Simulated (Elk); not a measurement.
**GaFe3: magnetism against volume**

Aim: follow moments and order energies of GaFe3 with volume.

Program: Elk 11.2.3 (patched build). Level of theory: PBE; all-electron APW+lo, Dirac cores, scalar-relativistic bands. Results are calculated unless marked as measured.

### 1. The starting structure

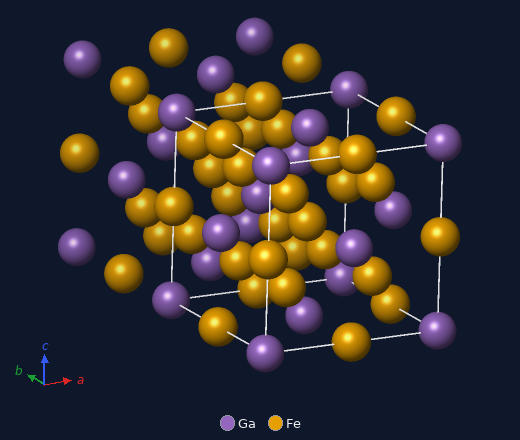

The cell as given, slightly off an axis (gallium purple, iron orange). 1×2×1 cells are drawn. This picture shows the conventional cell, with its axes. Some periodic images of atoms are drawn too.

The cell comes from a database of computed structures and need not be the stable phase.

### 2. Factor 0.94, start ferro +++

The series opens at one end, with each start in turn.

All lengths scale alike; the factor is that of the volume. Atoms keep their fractional places. The sphere radii are fixed at values that fit the tightest cell, so that all points share one basis rule.

Moments are seeded by fields in the spheres (the last three columns under atoms), set against the wanted direction and reduced each loop.

File elk.in:

```
! muffin-tin radii typed in the species files (bohr): Ga 2.2828, Fe 2.2828
tasks
  0

xctype
  20

rgkmax
  7.0

nempty
  12

swidth
  0.003

reducebf
  0.5

epsengy
  1e-05

maxscl
  100

lmaxi
  2

nrmtscf
  1.5

spinpol
  .true.

sppath
  './'

avec
  0.00000000000 5.35277267442 5.35277267442
  5.35277267442 0.00000000000 5.35277267442
  5.35277267442 5.35277267442 0.00000000000

atoms
  2
  'Ga.in'
  1
  0.0000000000 0.0000000000 0.0000000000   0.000000 0.000000 0.000000
  'Fe.in'
  3
  0.5000000000 0.5000000000 0.5000000000   0.000000 0.000000 -0.210000
  0.7500000000 0.7500000000 0.7500000000   0.000000 0.000000 -0.210000
  0.2500000000 0.2500000000 0.2500000000   0.000000 0.000000 -0.210000

ngridk
  8 8 8
```

Command:

```console
$ OMP_NUM_THREADS=4 elk
```

Numbers of over 12 decimals in the logs are rounded to 6 here.

The program printed:

```text
Warning(gndstate): the lowest level lies among the core levels :   -2.887410040      -3.055282997
 is it the species file's wish, or a core state in the basis a second time?
Warning(gndstate): core states of species 1 leak from the muffin-tin :   0.1430183510E-02

--- INFO.OUT ---
┌─────────────────────────┐
│ Elk code version 11.2.3 │
└─────────────────────────┘

All units are atomic (Hartree, Bohr, etc.)

┌─────────────────────────────────────────────────┐
│ Ground-state run starting from atomic densities │
└─────────────────────────────────────────────────┘

Lattice vectors :
   0.000000000       5.352772674       5.352772674
   5.352772674       0.000000000       5.352772674
   5.352772674       5.352772674       0.000000000

Species : 1 (Ga)
 parameters loaded from : Ga.in
 name : gallium
 nuclear charge    :   -31.00000000
 electronic charge :    31.00000000
 atomic mass :    127097.2539
 muffin-tin radius :    2.282800000
 number of radial points in muffin-tin :    749
 inner part over the whole radius :   0.9861518522E-02
 number on inner part of muffin-tin    :    534
 approximate nuclear radius :   0.7562051033E-04
 number of mesh points to nuclear radius :    269
 atomic positions (lattice), magnetic fields (Cartesian) :
  1 :   0.00000000  0.00000000  0.00000000    0.00000000  0.00000000  0.00000000

Species : 2 (Fe)
 parameters loaded from : Fe.in
 name : iron
 nuclear charge    :   -26.00000000
 electronic charge :    26.00000000
 atomic mass :    101799.2075
 muffin-tin radius :    2.282800000
 number of radial points in muffin-tin :    749
 inner part over the whole radius :   0.9900164469E-02
 number on inner part of muffin-tin    :    533
 approximate nuclear radius :   0.7160107270E-04
 number of mesh points to nuclear radius :    264
 atomic positions (lattice), magnetic fields (Cartesian) :
  1 :   0.50000000  0.50000000  0.50000000    0.00000000  0.00000000 -0.21000000
  2 :  -0.25000000 -0.25000000 -0.25000000    0.00000000  0.00000000 -0.21000000
  3 :   0.25000000  0.25000000  0.25000000    0.00000000  0.00000000 -0.21000000

Total number of atoms per unit cell :    4
Total muffin-tin volume :    199.3206030
 ratio of muffin-tin to unit cell volume :   0.6498091122

Spin treatment :
 spin-polarised
 global magnetic field (Cartesian) :    0.000000000       0.000000000       0.000000000
 collinear magnetisation in z-direction

Number of Bravais lattice symmetries :   48
Number of crystal symmetries         :   48
Crystal has inversion symmetry
Real symmetric eigensolver will be used

k-point grid :      8     8     8
k-point offset :    0.000000000       0.000000000       0.000000000
k-point set is reduced with full crystal symmetry group
Total number of k-points :       29

Muffin-tin radius times maximum |G+k| :    7.000000000
 using average radius
Maximum |G+k| for APW functions       :    3.066409672
Maximum (1/2)|G+k|²                   :    4.701434139
Maximum |G| for potential and density :    12.00000000
Constant for pseudocharge density :    7
 order of it for each species :   14  14
 order of it for pair densities of each species (exact exchange by exxq0 0: 14) :   10  10
Radial integration step length :    1

G-vector grid sizes :     30    30    30
Number of G-vectors :     8873

Maximum angular momentum used for
 APW functions            :    8
 outer part of muffin-tin :    6
 inner part of muffin-tin :    2

Number of empty states         :     48
Total number of valence states :    158
Total number of core states    :     48

Third-order local-orbitals added for an l without core states : T
Total number of local-orbitals :     88

Exchange-correlation functional :     20     0     0
 Perdew-Burke-Ernzerhof, Phys. Rev. Lett. 77, 3865 (1996)
 gradient requirement :    1
 generalised gradient approximation (GGA)

Smearing type :    3
 Fermi-Dirac
Smearing width :   0.3000000000E-02
Effective electronic temperature (K) :    947.3250744

Mixing type :    3
 Broyden mixing, J. Phys. A: Math. Gen. 17, L317 (1984)

Kohn-Sham potential initialised from atomic data

┌──────────────────────────────┐
│ Self-consistent loop started │
└──────────────────────────────┘

┌─────────────────┐
│ Loop number : 1 │
└─────────────────┘

Energies :
 Fermi                       :     0.243300
 sum of occupied eigenvalues :     -3326.5760251921
 electron kinetic            :      5848.7647523389
 core electron kinetic       :      5297.3896784662
 Coulomb                     :     -11368.413835884
 Coulomb potential           :     -8855.5068071979
 nuclear-nuclear             :     -1012.9328645901
 electron-nuclear            :     -11894.253636461
 Hartree                     :      1538.7726651668
 Madelung                    :     -6940.6604322851
 xc potential                :     -319.47283790693
 xc effective B-field        :    -0.326959
 external B-field            :      0.000000
 exchange                    :     -238.26575460963
 correlation                 :     -5.169771
 electron entropic           :    -0.30906136883865E-02
 total energy                :     -5763.0876995665
 (external B-field energy excluded from total)

Density of states at Fermi energy :    106.9176139
 (states/Hartree/unit cell)

Estimated indirect band gap :   0.8313453787E-03
 from k-point 18 to k-point 5
Estimated direct band gap   :   0.3650385179E-02
 at k-point 25

Charges :
 core                        :    48.00000000
 valence                     :    61.00000000
 interstitial                :    4.525824798
 muffin-tins (core leakage)
  species : 1 (Ga)
   atom 1                    :    29.51660713     (  0.1558244460E-02)
  species : 2 (Fe)
   atom 1                    :    25.01022774     ( -0.7643288900E-06)
   atom 2                    :    24.97367016     ( -0.7643289006E-06)
   atom 3                    :    24.97367016     ( -0.7643289006E-06)
 total in muffin-tins        :    104.4741752
 total calculated charge     :    108.9977049
 total charge                :    109.0000000
 error                       :   0.2295097799E-02

Moments :
 interstitial                :  -0.1032567365
 muffin-tins
  species : 1 (Ga)
   atom 1                    :  -0.7173242624E-01
  species : 2 (Fe)
   atom 1                    :    2.375436050
   atom 2                    :    2.241350084
   atom 3                    :    2.241350084
 total in muffin-tins        :    6.786403792
 total moment                :    6.683147056

[... earlier loops left out ...]

┌──────────────────┐
│ Loop number : 26 │
└──────────────────┘

Energies :
 Fermi                       :     0.355531
 sum of occupied eigenvalues :     -3316.9905420418
 electron kinetic            :      5853.1930941299
 core electron kinetic       :      5297.5014017688
 Coulomb                     :     -11372.015344953
 Coulomb potential           :     -8853.6556741375
 nuclear-nuclear             :     -1012.9328645901
 electron-nuclear            :     -11903.226648066
 Hartree                     :      1544.1441677030
 Madelung                    :     -6945.1875078840
 xc potential                :     -316.25794949895
 xc effective B-field        :    -0.270013
 external B-field            :      0.000000
 exchange                    :     -238.53159597525
 correlation                 :     -5.173107
 electron entropic           :    -0.27495252316798E-02
 total energy                :     -5762.5297033425
 (external B-field energy excluded from total)

Density of states at Fermi energy :    88.73573168
 (states/Hartree/unit cell)

Estimated indirect band gap :   0.1405726487E-02
 from k-point 10 to k-point 8
Estimated direct band gap   :   0.2092814392E-02
 at k-point 10

Charges :
 core                        :    48.00000000
 valence                     :    61.00000000
 interstitial                :    4.434289258
 muffin-tins (core leakage)
  species : 1 (Ga)
   atom 1                    :    29.71998925     (  0.1430183510E-02)
  species : 2 (Fe)
   atom 1                    :    24.91827811     ( -0.7643289219E-06)
   atom 2                    :    24.96372169     ( -0.7643288598E-06)
   atom 3                    :    24.96372169     ( -0.7643288598E-06)
 total in muffin-tins        :    104.5657107
 total calculated charge     :    108.9978548
 total charge                :    109.0000000
 error                       :   0.2145234143E-02

Moments :
 interstitial                :  -0.1177227781
 muffin-tins
  species : 1 (Ga)
   atom 1                    :  -0.7931828450E-01
  species : 2 (Fe)
   atom 1                    :    2.388329402
   atom 2                    :    1.860426437
   atom 3                    :    1.860426437
 total in muffin-tins        :    6.029863991
 total moment                :    5.912141213

┌──────────────────────────────┐
│ Self-consistent loop stopped │
└──────────────────────────────┘

Warning : the lowest level lies among the core levels :   -2.887410040      -3.055282997

Warning : core states of species 1 leak from the muffin-tin :   0.1430183510E-02

Wrote STATE.OUT
```

Run time: 1.8 min. Hardware: 4 threads of Arm Neoverse V1, shared host; peak memory 0.32 GiB.

Spin moment in the muffin-tin sphere by atom:

```
atom  spin moment in the muffin-tin sphere (μB)
 Ga1                                      -0.08
 Fe2                                       2.39
 Fe3                                       1.86
 Fe4                                       1.86
```

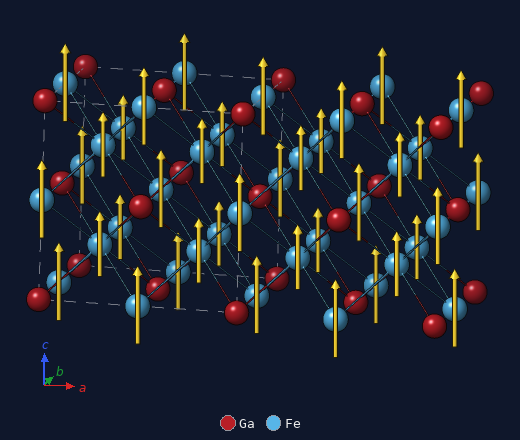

Spin moment in the muffin-tin sphere as arrows, the longest 2.39 μB. Up and down stand for the sign. Arrows give size and sign along the axis of quantisation, drawn up and down the page. 2×1×1 conventional cells are drawn. Some periodic images of atoms are drawn too.

This step gave:

```
density of states at the Fermi level : 3.261 states/eV/cell
moment between the spheres           : -0.1177 μB
magnetization                        : 5.912 μB
final state                          : ferromagnetic
```

After 26 cycles the largest moment stands at 2.39 μB.

### 3. Factor 0.94, start ferri ++-

elk.in, as its differences from that of step 2:

```diff
@@ -51,3 +51,3 @@
   0.7500000000 0.7500000000 0.7500000000   0.000000 0.000000 -0.210000
-  0.2500000000 0.2500000000 0.2500000000   0.000000 0.000000 -0.210000
+  0.2500000000 0.2500000000 0.2500000000   0.000000 0.000000 0.210000
```

Command:

```console
$ OMP_NUM_THREADS=4 elk
```

The program printed:

```text
┌─────────────────────────┐
│ Elk code version 11.2.3 │
└─────────────────────────┘

All units are atomic (Hartree, Bohr, etc.)

┌─────────────────────────────────────────────────┐
│ Ground-state run starting from atomic densities │
└─────────────────────────────────────────────────┘

Lattice vectors :
   0.000000000       5.352772674       5.352772674
   5.352772674       0.000000000       5.352772674
   5.352772674       5.352772674       0.000000000

Species : 1 (Ga)
 muffin-tin radius :    2.282800000
[...]
Exchange-correlation functional :     20     0     0
 Perdew-Burke-Ernzerhof, Phys. Rev. Lett. 77, 3865 (1996)
 gradient requirement :    1
 generalised gradient approximation (GGA)

Smearing type :    3
 Fermi-Dirac
Smearing width :   0.3000000000E-02
Effective electronic temperature (K) :    947.3250744

Mixing type :    3
 Broyden mixing, J. Phys. A: Math. Gen. 17, L317 (1984)

Kohn-Sham potential initialised from atomic data

┌──────────────────────────────┐
│ Self-consistent loop started │
└──────────────────────────────┘

[... earlier loops left out ...]

┌──────────────────┐
│ Loop number : 65 │
└──────────────────┘

[key lines of the parts left out:]
total energy                :     -5762.5296737543
```

It took 6.5 min on 4 threads; peak memory 0.33 GiB.

The run was cut off at its time limit.

It was cut off while still iterating. More time helps where the residual falls; where it has stalled, the mixing must change.

After 64 loops the RMS change of the potential stands at 3e-06 Ha, still falling.

### 4. Factor 0.94, start no spin polarisation

File elk.in:

```
! muffin-tin radii typed in the species files (bohr): Ga 2.2828, Fe 2.2828
tasks
  0

xctype
  20

rgkmax
  7.0

nempty
  12

swidth
  0.003

epsengy
  1e-05

maxscl
  100

lmaxi
  2

nrmtscf
  1.5

sppath
  './'

avec
  0.00000000000 5.35277267442 5.35277267442
  5.35277267442 0.00000000000 5.35277267442
  5.35277267442 5.35277267442 0.00000000000

atoms
  2
  'Ga.in'
  1
  0.0000000000 0.0000000000 0.0000000000   0.000000 0.000000 0.000000
  'Fe.in'
  3
  0.5000000000 0.5000000000 0.5000000000   0.000000 0.000000 0.000000
  0.7500000000 0.7500000000 0.7500000000   0.000000 0.000000 0.000000
  0.2500000000 0.2500000000 0.2500000000   0.000000 0.000000 0.000000

ngridk
  8 8 8
```

Command:

```console
$ OMP_NUM_THREADS=4 elk
```

The program printed:

```text
Warning(gndstate): core states of species 1 leak from the muffin-tin :   0.1429808826E-02

--- INFO.OUT ---
┌─────────────────────────┐
│ Elk code version 11.2.3 │
└─────────────────────────┘

All units are atomic (Hartree, Bohr, etc.)

┌─────────────────────────────────────────────────┐
│ Ground-state run starting from atomic densities │
└─────────────────────────────────────────────────┘

Lattice vectors :
   0.000000000       5.352772674       5.352772674
   5.352772674       0.000000000       5.352772674
[...]
species : 2 (Fe)
   atom 1                    :    24.92631244     ( -0.7643289202E-06)
   atom 2                    :    24.96385099     ( -0.7643293305E-06)
   atom 3                    :    24.96385099     ( -0.7643293305E-06)
 total in muffin-tins        :    104.5587108
 total calculated charge     :    108.9977143
 total charge                :    109.0000000
 error                       :   0.2285658415E-02

┌──────────────────────────────┐
│ Self-consistent loop stopped │
└──────────────────────────────┘

Warning : core states of species 1 leak from the muffin-tin :   0.1429808826E-02

Wrote STATE.OUT

[key lines of the parts left out:]
total energy                :     -5762.4947841345
```

Run time: 11 s. Hardware: 4 threads; peak memory 0.11 GiB.

Read from the output:

```
density of states at the Fermi level : 9.389 states/eV/cell
final state                          : non-magnetic (no spin polarisation)
```

It lies 317 meV a seeded atom over the parallel start.

### 5. Factor 1.1, start ferro +++

The other end of the series.

File elk.in:

```
! muffin-tin radii typed in the species files (bohr): Ga 2.2828, Fe 2.2828
tasks
  0

xctype
  20

rgkmax
  7.0

nempty
  12

swidth
  0.003

reducebf
  0.5

epsengy
  1e-05

maxscl
  100

lmaxi
  2

nrmtscf
  1.5

spinpol
  .true.

sppath
  './'

avec
  0.00000000000 5.64070962745 5.64070962745
  5.64070962745 0.00000000000 5.64070962745
  5.64070962745 5.64070962745 0.00000000000

atoms
  2
  'Ga.in'
  1
  0.0000000000 0.0000000000 0.0000000000   0.000000 0.000000 0.000000
  'Fe.in'
  3
  0.5000000000 0.5000000000 0.5000000000   0.000000 0.000000 -0.210000
  0.7500000000 0.7500000000 0.7500000000   0.000000 0.000000 -0.210000
  0.2500000000 0.2500000000 0.2500000000   0.000000 0.000000 -0.210000

ngridk
  8 8 8
```

Command:

```console
$ OMP_NUM_THREADS=4 elk
```

The program printed:

```text
Warning(gndstate): the lowest level lies among the core levels :   -2.953470760      -3.123055103
 is it the species file's wish, or a core state in the basis a second time?
Warning(gndstate): core states of species 1 leak from the muffin-tin :   0.1392232845E-02

--- INFO.OUT ---
┌─────────────────────────┐
│ Elk code version 11.2.3 │
└─────────────────────────┘

All units are atomic (Hartree, Bohr, etc.)

┌─────────────────────────────────────────────────┐
│ Ground-state run starting from atomic densities │
[...]
muffin-tins
  species : 1 (Ga)
   atom 1                    :  -0.9185845443E-01
  species : 2 (Fe)
   atom 1                    :    2.535906475
   atom 2                    :    2.389760261
   atom 3                    :    2.389760261
 total in muffin-tins        :    7.223568542
 total moment                :    7.074681331

┌──────────────────────────────┐
│ Self-consistent loop stopped │
└──────────────────────────────┘

Warning : the lowest level lies among the core levels :   -2.953470760      -3.123055103

Warning : core states of species 1 leak from the muffin-tin :   0.1392232845E-02

Wrote STATE.OUT

[key lines of the parts left out:]
total energy                :     -5762.5214186895
```

Run time: 1.9 min. Hardware: 4 threads; peak memory 0.31 GiB.

Read from the output:

```yaml
density_of_states_at_the_fermi_level: 4.810 states/eV/cell
moment_between_the_spheres: -0.1489 μB
magnetization: 7.075 μB
final_state: ferromagnetic
largest_moment: 2.536 μB
```

After 27 cycles the largest moment stands at 2.54 μB.

(Continued in part 2 of 2.)

[Logs and program files are shortened in this print: banners, set-up blocks, solver, clock and traceback lines can be left out without a mark of their own.]

[Logs are printed without paths, hosts, clocks, repeated set-up lines and the standing remarks that a program may print on its own settings, such as how far it seeks lower states.]

[Hosts, paths, dates, database ids (printed as entryN), source tags and the programs' standing remarks are cut or masked in the printed files.]

[Where a cell is said to come from a database of computed structures, the database is the Materials Project.]
